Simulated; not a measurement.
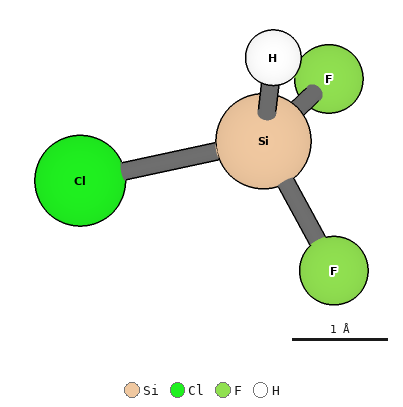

The structure as given in the input (ball-and-stick view, seen at a tilt).

## Geometry relaxation, with input and output: SiHClF2

The run: geometry relaxation of SiHClF2. Method and program: RKS PBE0-D4/def2-TZVP.

### The input
```yaml
crystal:
  periodic: [false, false, false]
  atoms:
    - {symbol: Si, position_ang: [-0.387414, -0.634260, -0.789162]}
    - {symbol: Cl, position_ang: [1.024623, -1.433830, 0.423688]}
    - {symbol: F, position_ang: [-0.788358, -1.720889, -1.859980]}
    - {symbol: F, position_ang: [-1.670307, -0.317536, 0.069002]}
    - {symbol: H, position_ang: [0.095631, 0.571287, -1.461965]}
basis:
  gaussian: {orbitals: def2-TZVP}
hamiltonian: {xc: pbe0, dispersion: d4}
relax: {f_tol: 0.005, max_steps: 200}
```

Run on 8 threads of Arm Neoverse V2, 23 GiB of memory available, shared host.

Launched with:
```bash
dft run in.yaml --threads 8 --pin off --events-out ev --progress --plain --max-ram 19148MiB
```

### The program's output
```
Functional definition: PBE0
  name "PBE0"
  cite "Adamo & Barone, J. Chem. Phys. 110, 6158 (1999) doi:10.1063/1.478522"
  cite "Perdew, Burke & Ernzerhof, Phys. Rev. Lett. 77, 3865 (1996) doi:10.1103/PhysRevLett.77.3865"
  parent pbe
  parameter a = 0.25
  parameter kappa = 0.804
  parameter beta = 0.06672455060314922
  exchange = (1 - a)*pbe_x(kappa = kappa, mu = beta*pi^2/3) + a*exact_x
  correlation = pbe_c(beta = beta)
892 factors; their error is unknown
mean field evaluation 1: about -25843.4337 eV, gradient 4.2e1 eV
mean field evaluation 2: about -25840.4024 eV, gradient 6.4e1 eV
mean field evaluation 4: about -25845.8137 eV, gradient 8.9e-1 eV
mean field evaluation 8: about -25845.9087 eV, gradient 1.4e-1 eV
mean field evaluation 16: about -25845.9087 eV, gradient 2.4e-5 eV
mean field -25845.90866789 eV, -949.8196245589 hartree, gradient 2.4e-5 eV, S^2 0.000000; 0 other end points of the search recorded, 0 dependent functions left out
the calculation of the forces begins
reference -25845.90869111 eV, -949.8196254122 hartree; 25, 25 occupied and 117, 117 virtual orbitals, 892 factors
relax step   1: F+E_penalty+E_count = -25845.99612546 eV  Δ(F+E_penalty+E_count) = +0.000e0 eV  max|allowed force component| = 2.466e-1 eV/Å  Δτ_max = 0.0000 Å  (25 SCF iters, accepted)
these checks for a lower state are left out or cut short: starts, cluster_reference, orbital_swaps, neighbouring_geometries, increment
892 factors; their error is unknown
mean field -25845.91041140 eV, -949.8196886318 hartree, gradient 2.1e-5 eV, S^2 0.000000; 0 other end points of the search recorded, 0 dependent functions left out
the calculation of the forces begins
reference -25845.91043459 eV, -949.8196894839 hartree; 25, 25 occupied and 117, 117 virtual orbitals, 892 factors
relax step   2: F+E_penalty+E_count = -25845.99785221 eV  Δ(F+E_penalty+E_count) = -1.727e-3 eV  max|allowed force component| = 3.234e-2 eV/Å  Δτ_max = 0.0100 Å  (27 SCF iters, accepted)
these checks for a lower state are left out or cut short: starts, cluster_reference, orbital_swaps, neighbouring_geometries, increment
892 factors; their error is unknown
mean field -25845.91049880 eV, -949.8196918436 hartree, gradient 8.2e-6 eV, S^2 0.000000; 0 other end points of the search recorded, 0 dependent functions left out
the calculation of the forces begins
reference -25845.91052199 eV, -949.8196926958 hartree; 25, 25 occupied and 117, 117 virtual orbitals, 892 factors
relax step   3: F+E_penalty+E_count = -25845.99794948 eV  Δ(F+E_penalty+E_count) = -9.727e-5 eV  max|allowed force component| = 2.254e-2 eV/Å  Δτ_max = 0.0032 Å  (23 SCF iters, accepted)
these checks for a lower state are left out or cut short: starts, cluster_reference, orbital_swaps, neighbouring_geometries, increment
892 factors; their error is unknown
mean field evaluation 32: about -25845.9105 eV, gradient 2.7e-5 eV
mean field -25845.91052032 eV, -949.8196926344 hartree, gradient 2.5e-5 eV, S^2 0.000000; 0 other end points of the search recorded, 0 dependent functions left out
the calculation of the forces begins
reference -25845.91054351 eV, -949.8196934866 hartree; 25, 25 occupied and 117, 117 virtual orbitals, 892 factors
relax step   4: F+E_penalty+E_count = -25845.99796914 eV  Δ(F+E_penalty+E_count) = -1.965e-5 eV  max|allowed force component| = 9.953e-3 eV/Å  Δτ_max = 0.0015 Å  (22 SCF iters, accepted)
these checks for a lower state are left out or cut short: starts, cluster_reference, orbital_swaps, neighbouring_geometries, increment
892 factors; their error is unknown
mean field -25845.91052435 eV, -949.8196927825 hartree, gradient 4.6e-5 eV, S^2 0.000000; 0 other end points of the search recorded, 0 dependent functions left out
the calculation of the forces begins
reference -25845.91054754 eV, -949.8196936347 hartree; 25, 25 occupied and 117, 117 virtual orbitals, 892 factors
relax step   5: F+E_penalty+E_count = -25845.99797469 eV  Δ(F+E_penalty+E_count) = -5.554e-6 eV  max|allowed force component| = 6.346e-4 eV/Å  Δτ_max = 0.0007 Å  (19 SCF iters, accepted)
```

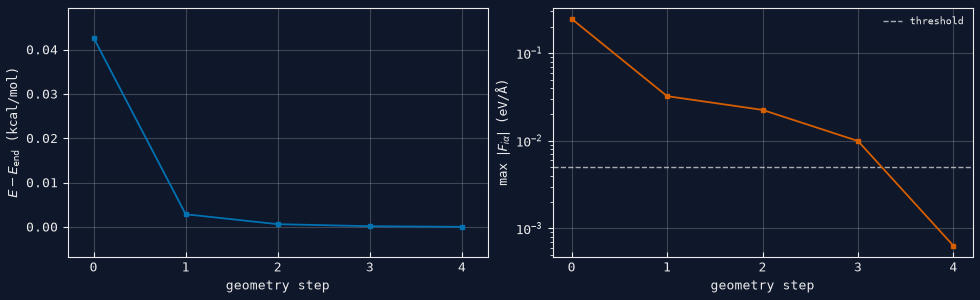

Progress of the relaxation, step by step (the first geometry is step 0 here and step 1 in the log). Over 4 geometry steps the energy falls by 0.04 kcal/mol. The largest force component goes from 0.25 to 0.00064 eV/Å. The largest move after the best rigid fit is that of Si1, 0.010 Å. By element the largest moves are Si 0.010 Å, H 0.007 Å, F 0.007 Å, Cl 0.006 Å. Among the contacts that change: Si1–Cl2 2.026 → 2.018 Å. (Atoms are counted from 1 in the order of the input.)

```
892 factors; their error is unknown
mean field -25845.91052435 eV, -949.8196927825 hartree, gradient 4.6e-5 eV, S^2 0.000000; 1 other end points of the search recorded, 0 dependent functions left out
the calculation of the forces begins
reference -25845.91054754 eV, -949.8196936347 hartree; 25, 25 occupied and 117, 117 virtual orbitals, 892 factors
Total energy: -25845.99799788 eV, -949.8229073755 hartree
Atom 0 at    -0.384906    -0.643689    -0.787904 Å, force     0.000635     0.000461    -0.000025 eV/Å
Atom 1 at     1.026003    -1.427590     0.423579 Å, force    -0.000441     0.000166    -0.000362 eV/Å
Atom 2 at    -0.792335    -1.720653    -1.865225 Å, force     0.000030    -0.000212    -0.000037 eV/Å
Atom 3 at    -1.668345    -0.312462     0.066229 Å, force    -0.000092    -0.000002     0.000150 eV/Å
Atom 4 at     0.093759     0.569165    -1.455097 Å, force    -0.000132    -0.000413     0.000274 eV/Å
Dipole moment:     0.149610     0.184660    -0.066782 e Å
```

### Trajectory as extended XYZ (Å, eV, eV/Å), 5 frames, from step=1 to step=5
```
5
Properties=species:S:1:pos:R:3:forces:R:3 step=1 energy=-25845.99613
Si   -0.3874   -0.6343   -0.7892    0.1227  -0.2466   0.0954
Cl    1.0246   -1.4338    0.4237   -0.0786   0.0953  -0.0739
F    -0.7884   -1.7209   -1.8600   -0.0152   0.0419  -0.0246
F    -1.6703   -0.3175    0.0690   -0.0186   0.0621  -0.0029
H     0.0956    0.5713   -1.4620   -0.0104   0.0473   0.0060
5
Properties=species:S:1:pos:R:3:forces:R:3 step=2 energy=-25845.99785
Si   -0.3863   -0.6438   -0.7870    0.0323  -0.0247  -0.0323
Cl    1.0278   -1.4244    0.4234   -0.0119  -0.0085  -0.0002
F    -0.7946   -1.7190   -1.8666    0.0080   0.0037   0.0185
F    -1.6699   -0.3142    0.0659   -0.0189   0.0100   0.0180
H     0.0972    0.5662   -1.4542   -0.0095   0.0194  -0.0040
5
Properties=species:S:1:pos:R:3:forces:R:3 step=3 energy=-25845.99795
Si   -0.3852   -0.6433   -0.7875    0.0133  -0.0192  -0.0225
Cl    1.0262   -1.4265    0.4238    0.0000  -0.0028   0.0007
F    -0.7934   -1.7198   -1.8656    0.0061   0.0043   0.0082
F    -1.6686   -0.3138    0.0662   -0.0159   0.0106   0.0126
H     0.0951    0.5682   -1.4554   -0.0034   0.0071   0.0012
5
Properties=species:S:1:pos:R:3:forces:R:3 step=4 energy=-25845.99797
Si   -0.3852   -0.6437   -0.7878    0.0030  -0.0041  -0.0071
Cl    1.0260   -1.4272    0.4237   -0.0017  -0.0008  -0.0010
F    -0.7922   -1.7205   -1.8659    0.0004   0.0063   0.0100
F    -1.6684   -0.3125    0.0668    0.0011  -0.0013  -0.0038
H     0.0941    0.5688   -1.4553   -0.0028   0.0000   0.0019
5
Properties=species:S:1:pos:R:3:forces:R:3 step=5 energy=-25845.99797
Si   -0.3849   -0.6437   -0.7879    0.0006   0.0005   0.0000
Cl    1.0260   -1.4276    0.4236   -0.0004   0.0002  -0.0004
F    -0.7923   -1.7207   -1.8652    0.0000  -0.0002   0.0000
F    -1.6683   -0.3125    0.0662   -0.0001   0.0000   0.0001
H     0.0938    0.5692   -1.4551   -0.0001  -0.0004   0.0003
```

### Summary

| quantity | value |
| --- | --- |
| outcome | converged |
| total energy | −25845.9980 eV |
| mean-field energy | −25845.9105 eV |
| dispersion energy | −0.0875 eV |
| SCF solution under orbital rotations | stable |
| largest force (length of the vector) at the end | 0.001 eV/Å |
| dipole moment | 1.19 D |
| wall time | 3.5 s (CPU time 23 s) |
| peak memory | 0.53 GiB |
